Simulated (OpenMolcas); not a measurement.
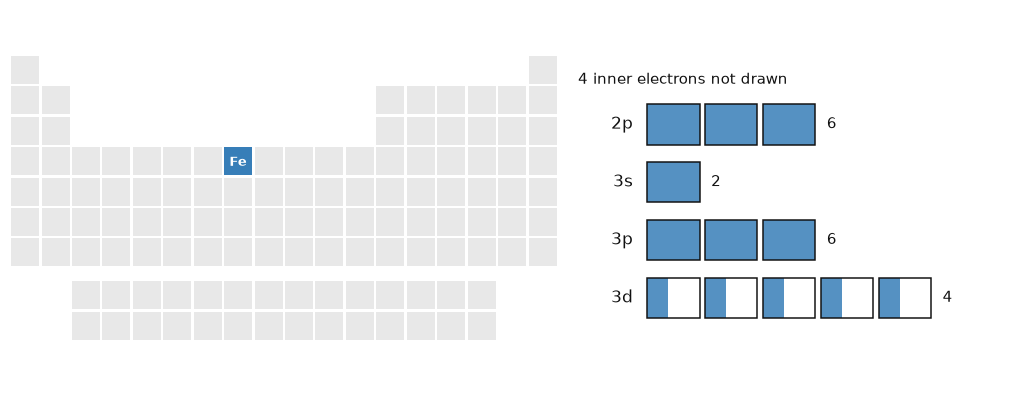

Left, the place of iron in the periodic table; right, the outer shells of the leading configuration of the lowest level: a box for each of the 2l + 1 orbitals, shaded by the share of the shell that is filled, with the electron count at the right.

Fe⁴⁺: multiconfigurational calculation (part 1 of 2)

Fe⁴⁺, among 4 point charges of −2 e at 2.04 Å, tetrahedron (Td), whose field is part of the energies. Computed at this level: state-averaged CASSCF, active space 4 electrons in the shell 3d, basis ANO-RCC-VTZP, DKH2 scalar Hamiltonian, spin-orbit coupling by RASSI with atomic mean-field integrals (OpenMolcas).

## Input
```
&GATEWAY
Coord
1

Fe 0.0 0.0 0.0
Basis=ANO-RCC-VTZP
Group=NoSym
NoMove
AngMom=0.0 0.0 0.0
AMFI
XField
4 Angstrom 0
1.177795 1.177795 1.177795 -2.000000
1.177795 -1.177795 -1.177795 -2.000000
-1.177795 1.177795 -1.177795 -2.000000
-1.177795 -1.177795 1.177795 -2.000000
&SEWARD
&RASSCF
FileOrb=start.orb
Symmetry=1
Spin=5
nActEl=4 0 0
Inactive=9
Ras2=5
CIRoot=5 5 1
SDav=5
CIMx=300
Iter=120 100
PrWF=0.3
OrbListing=Nothing
MaxOrb=0
>>> COPY $Project.JobIph JOB001
&RASSCF
FileOrb=start.orb
Symmetry=1
Spin=3
nActEl=4 0 0
Inactive=9
Ras2=5
CIRoot=45 45 1
SDav=45
CIMx=300
Iter=120 100
PrWF=0.3
OrbListing=Nothing
MaxOrb=0
>>> COPY $Project.JobIph JOB002
&RASSCF
FileOrb=start.orb
Symmetry=1
Spin=1
nActEl=4 0 0
Inactive=9
Ras2=5
CIRoot=50 50 1
SDav=50
CIMx=300
Iter=120 100
PrWF=0.3
OrbListing=Nothing
MaxOrb=0
>>> COPY $Project.JobIph JOB003
&RASSI
NrOfJobIphs=3 5 45 50
1 2 3 4 5
1 2 3 4 5 6 7 8 9 10 11 12 13 14 15 16 17 18 19 20 21 22 23 24 25 26 27
28 29 30 31 32 33 34 35 36 37 38 39 40 41 42 43 44 45
1 2 3 4 5 6 7 8 9 10 11 12 13 14 15 16 17 18 19 20 21 22 23 24 25 26 27
28 29 30 31 32 33 34 35 36 37 38 39 40 41 42 43 44 45 46 47 48 49 50
IphNames
JOB001
JOB002
JOB003
EJob
SpinOrbit
DIPRint=1.0
SOCoupling=1000.0
Subsets=2
Property=9
'ANGMOM' 1 'ANGMOM' 2 'ANGMOM' 3 'MLTPL  1' 1 'MLTPL  1' 2 'MLTPL  1' 3
'AMFI' 1 'AMFI' 2 'AMFI' 3
SOProperty=3
'ANGMOM' 1 'ANGMOM' 2 'ANGMOM' 3
```

The file start.orb holds starting orbitals from an earlier step. A driver script formed the levels outside the program, from RASSI's spin-orbit matrix and the active-space energies, averaged over the components of each term or state.

Launched with:
```bash
OMP_NUM_THREADS=1 MOLCAS_MEM=1689 MOLCAS_PROJECT=a pymolcas a.inp > a.log  # once for each step of the input, in one work folder
```

## Log (extracts)
```
--- SEWARD ---
Basis set label: FE.ANO-RCC...6S5P3D2F1G.

      Electronic valence basis set:
      ------------------
      Associated Effective Charge  26.000000 au
      Associated Actual Charge     26.000000 au
      Nuclear Model: Point charge

      Shell  nPrim  nBasis  Cartesian Spherical Contaminant
         s      21       6        X
         p      15       5        X
         d      10       3                 X
         f       6       2                 X
         g       4       1                 X
                  Relativistic Douglas-Kroll-Hess integrals:
                    - DKH order of Hamiltonian: 2
                    - DKH order of Properties : 0
                  Atomic mean-field integrals
--- RASSCF ---
Wave function specifications:
      -----------------------------

      Number of closed shell electrons          18
      Number of electrons in active shells       4
      Max number of holes in RAS1 space          0
      Max nr of electrons in RAS3 space          0
      Number of inactive orbitals                9
      Number of active orbitals                  5
      Number of secondary orbitals              45
      Spin quantum number                      2.0
      State symmetry                             1
Orbital specifications:
      -----------------------

      Symmetry species                           1
                                                 a
      Frozen orbitals                            0
      Inactive orbitals                          9
      Active orbitals                            5
      RAS1 orbitals                              0
      RAS2 orbitals                              5
      RAS3 orbitals                              0
      Secondary orbitals                        45
      Deleted orbitals                           0
      Number of basis functions                 59
      Number of CSFs                             5
      Number of root(s) required                 5
      Iter CI   SX   CI       RASSCF       Energy    max ROT     max BLB   max BLB  Level Ln srch  Step   QN
          iter iter root      energy       change     param      element    value   shift minimum  type update
 Nr of preliminary CI iterations:   1
      Total energies have been shifted. Add                -1000.00 au
        1   1   10    0  -275.20903927    0.00E+00  -2.26E-01*   7  21 1 -6.49E-01*  0.00   0.00    SX    NO
        2   1   12    0  -275.76868558   -5.60E-01*  4.13E-02    9  23 1  2.65E-01*  0.00   0.00    SX    NO
        3   1   11    0  -275.79631747   -2.76E-02* -1.94E-02    9  23 1 -7.30E-02*  0.00   0.00    SX    NO
        4   1   11    0  -275.80081512   -4.50E-03* -8.41E-03    9  23 1  4.10E-02*  0.00   0.00    SX    NO
        5   1   10    0  -275.80173994   -9.25E-04* -3.18E-03    9  23 1 -1.87E-02*  0.00   0.67    QN   YES
        6   1    7    0  -275.80202244   -2.83E-04*  1.88E-04   12  34 1 -3.14E-04*  0.00   1.02    QN   YES
        7   1    6    0  -275.80202266   -2.18E-07*  4.30E-05   12  34 1  5.14E-05   0.00   0.83    QN   YES
        8   1    6    0  -275.80202268   -1.68E-08*  6.14E-06    8  22 1  1.23E-05   0.00   0.94    QN   YES
        9   1    5    0  -275.80202268   -2.69E-10   1.20E-06    7  11 1  1.84E-06   0.00   0.87    QN   YES
      Convergence after  9 iterations
       10   1    5    0  -275.80202268   -2.27E-11   1.20E-06    7  11 1  5.28E-07   0.00   0.87    QN   YES
      Natural orbitals and occupation numbers for root  1
      sym 1:   1.000000   1.000000   1.000000  -0.000000   1.000000
      Natural orbitals and occupation numbers for root  2
      sym 1:  -0.000000   1.000000   1.000000   1.000000   1.000000
      Natural orbitals and occupation numbers for root  3
      sym 1:   1.000000   0.000000   1.000000   1.000000   1.000000
::    RASSCF root number  1 Total energy:  -1275.80347184
::    RASSCF root number  2 Total energy:  -1275.80347184
::    RASSCF root number  3 Total energy:  -1275.80347184
::    RASSCF root number  4 Total energy:  -1275.79984893
::    RASSCF root number  5 Total energy:  -1275.79984893
--- RASSCF ---
Wave function specifications:
      -----------------------------

      Number of closed shell electrons          18
      Number of electrons in active shells       4
      Max number of holes in RAS1 space          0
      Max nr of electrons in RAS3 space          0
      Number of inactive orbitals                9
      Number of active orbitals                  5
      Number of secondary orbitals              45
      Spin quantum number                      1.0
      State symmetry                             1
Orbital specifications:
      -----------------------

      Symmetry species                           1
                                                 a
      Frozen orbitals                            0
      Inactive orbitals                          9
      Active orbitals                            5
      RAS1 orbitals                              0
      RAS2 orbitals                              5
      RAS3 orbitals                              0
      Secondary orbitals                        45
      Deleted orbitals                           0
      Number of basis functions                 59
      Number of CSFs                            45
      Number of root(s) required                45
      Iter CI   SX   CI       RASSCF       Energy    max ROT     max BLB   max BLB  Level Ln srch  Step   QN
          iter iter root      energy       change     param      element    value   shift minimum  type update
 Nr of preliminary CI iterations:   1
      Total energies have been shifted. Add                -1000.00 au
        1   1    9    0  -275.61518156    0.00E+00  -1.25E-02   12  29 1 -1.73E-02*  0.00   0.00    SX    NO
        2   1   10    0  -275.61613319   -9.52E-04* -4.10E-03    9  22 1 -1.68E-02*  0.00   0.00    SX    NO
        3   1   10    0  -275.61625573   -1.23E-04*  2.17E-03    9  22 1  6.22E-03*  0.00   0.00    SX    NO
        4   1    9    0  -275.61628364   -2.79E-05* -1.02E-03    9  22 1 -3.37E-03*  0.00   0.00    SX    NO
        5   1    8    0  -275.61629048   -6.83E-06* -3.35E-04    9  22 1  1.64E-03*  0.00   0.67    QN   YES
        6   1    4    0  -275.61629269   -2.22E-06*  2.08E-06   12  29 1 -2.37E-06   0.00   1.00    QN   YES
        7   1    3    0  -275.61629269   -2.36E-11   3.49E-07   12  34 1  5.11E-07   0.00   0.93    QN   YES
      Convergence after  7 iterations
        8   1    3    0  -275.61629269    2.27E-13   3.49E-07    9  22 1 -6.98E-08   0.00   0.93    QN   YES
      Natural orbitals and occupation numbers for root  1
      sym 1:   1.242793   0.603419   0.552102   0.527277   1.074409
      Natural orbitals and occupation numbers for root  2
      sym 1:   1.151943   0.526507   0.579814   0.575056   1.166681
      Natural orbitals and occupation numbers for root  3
      sym 1:   1.243668   0.525304   0.551289   0.606166   1.073572
::    RASSCF root number  1 Total energy:  -1275.68296425
::    RASSCF root number  2 Total energy:  -1275.68296425
::    RASSCF root number  3 Total energy:  -1275.68296425
::    RASSCF root number  4 Total energy:  -1275.68182225
::    RASSCF root number  5 Total energy:  -1275.68182225
::    RASSCF root number  6 Total energy:  -1275.68182225
::    RASSCF root number  7 Total energy:  -1275.67923924
::    RASSCF root number  8 Total energy:  -1275.67923924
::    RASSCF root number  9 Total energy:  -1275.67923924
::    RASSCF root number 10 Total energy:  -1275.67917277
::    RASSCF root number 11 Total energy:  -1275.67917277
::    RASSCF root number 12 Total energy:  -1275.66720386
::    RASSCF root number 13 Total energy:  -1275.66720386
::    RASSCF root number 14 Total energy:  -1275.66720386
::    RASSCF root number 15 Total energy:  -1275.66237302
::    RASSCF root number 16 Total energy:  -1275.66237302
::    RASSCF root number 17 Total energy:  -1275.66237302
::    RASSCF root number 18 Total energy:  -1275.66215506
::    RASSCF root number 19 Total energy:  -1275.66215506
::    RASSCF root number 20 Total energy:  -1275.66215506
::    RASSCF root number 21 Total energy:  -1275.66103441
::    RASSCF root number 22 Total energy:  -1275.65096152
::    RASSCF root number 23 Total energy:  -1275.65096152
::    RASSCF root number 24 Total energy:  -1275.65096152
::    RASSCF root number 25 Total energy:  -1275.64866724
::    RASSCF root number 26 Total energy:  -1275.64866724
::    RASSCF root number 27 Total energy:  -1275.64747496
::    RASSCF root number 28 Total energy:  -1275.64747496
::    RASSCF root number 29 Total energy:  -1275.64747496
::    RASSCF root number 30 Total energy:  -1275.64669233
--- RASSCF ---
Wave function specifications:
      -----------------------------

      Number of closed shell electrons          18
      Number of electrons in active shells       4
      Max number of holes in RAS1 space          0
      Max nr of electrons in RAS3 space          0
      Number of inactive orbitals                9
      Number of active orbitals                  5
      Number of secondary orbitals              45
      Spin quantum number                      0.0
      State symmetry                             1
Orbital specifications:
      -----------------------

      Symmetry species                           1
                                                 a
      Frozen orbitals                            0
      Inactive orbitals                          9
      Active orbitals                            5
      RAS1 orbitals                              0
      RAS2 orbitals                              5
      RAS3 orbitals                              0
      Secondary orbitals                        45
      Deleted orbitals                           0
      Number of basis functions                 59
      Number of CSFs                            50
      Number of root(s) required                50
      Iter CI   SX   CI       RASSCF       Energy    max ROT     max BLB   max BLB  Level Ln srch  Step   QN
          iter iter root      energy       change     param      element    value   shift minimum  type update
 Nr of preliminary CI iterations:   1
      Total energies have been shifted. Add                -1000.00 au
        1   1    9    0  -275.52398150    0.00E+00   5.52E-03   14  31 1 -7.62E-03*  0.00   0.00    SX    NO
        2   1   10    0  -275.52421760   -2.36E-04*  1.75E-03    8  22 1 -8.35E-03*  0.00   0.00    SX    NO
        3   1    9    0  -275.52424782   -3.02E-05* -9.18E-04    8  22 1  3.12E-03*  0.00   0.00    SX    NO
        4   1    8    0  -275.52425478   -6.96E-06* -4.32E-04    8  22 1 -1.70E-03*  0.00   0.00    SX    NO
        5   1    7    0  -275.52425650   -1.72E-06*  1.42E-04    8  22 1  8.28E-04*  0.00   0.67    QN   YES
        6   1    4    0  -275.52425707   -5.66E-07* -7.08E-07    8  22 1 -1.11E-06   0.00   1.00    QN   YES
        7   1    2    0  -275.52425707   -7.28E-12  -1.09E-07   14  36 1  1.78E-07   0.00   0.98    QN   YES
      Convergence after  7 iterations
        8   1    2    0  -275.52425707    4.09E-12  -1.09E-07   14  31 1  6.51E-08   0.00   0.98    QN   YES
      Natural orbitals and occupation numbers for root  1
      sym 1:   0.297850   0.297850   1.553225   0.297850   1.553225
      Natural orbitals and occupation numbers for root  2
      sym 1:   0.358824   1.068831   0.890930   0.193251   1.488164
      Natural orbitals and occupation numbers for root  3
      sym 1:   0.858742   1.103981   0.401866   0.181035   1.454376
::    RASSCF root number  1 Total energy:  -1275.62466158
::    RASSCF root number  2 Total energy:  -1275.62319849
::    RASSCF root number  3 Total energy:  -1275.62319849
::    RASSCF root number  4 Total energy:  -1275.62319849
::    RASSCF root number  5 Total energy:  -1275.62175552
::    RASSCF root number  6 Total energy:  -1275.62175552
::    RASSCF root number  7 Total energy:  -1275.62175552
::    RASSCF root number  8 Total energy:  -1275.61869613
::    RASSCF root number  9 Total energy:  -1275.61809068
::    RASSCF root number 10 Total energy:  -1275.61809068
::    RASSCF root number 11 Total energy:  -1275.61806605
::    RASSCF root number 12 Total energy:  -1275.61806605
::    RASSCF root number 13 Total energy:  -1275.61806605
::    RASSCF root number 14 Total energy:  -1275.61251113
::    RASSCF root number 15 Total energy:  -1275.61123370
::    RASSCF root number 16 Total energy:  -1275.61123370
::    RASSCF root number 17 Total energy:  -1275.61123370
::    RASSCF root number 18 Total energy:  -1275.61032090
::    RASSCF root number 19 Total energy:  -1275.61032090
::    RASSCF root number 20 Total energy:  -1275.60694336
::    RASSCF root number 21 Total energy:  -1275.60694336
::    RASSCF root number 22 Total energy:  -1275.60694336
::    RASSCF root number 23 Total energy:  -1275.57843406
::    RASSCF root number 24 Total energy:  -1275.56498396
::    RASSCF root number 25 Total energy:  -1275.56498396
::    RASSCF root number 26 Total energy:  -1275.56498396
::    RASSCF root number 27 Total energy:  -1275.56058462
::    RASSCF root number 28 Total energy:  -1275.56058462
::    RASSCF root number 29 Total energy:  -1275.52654892
::    RASSCF root number 30 Total energy:  -1275.52590049
```

(Continued in part 2.) Outcome of the run: converged.

Timing: the OpenMolcas run behind this took 27 s of wall time on one thread of Arm Neoverse V1. The host was shared with other jobs, which can slow a run.
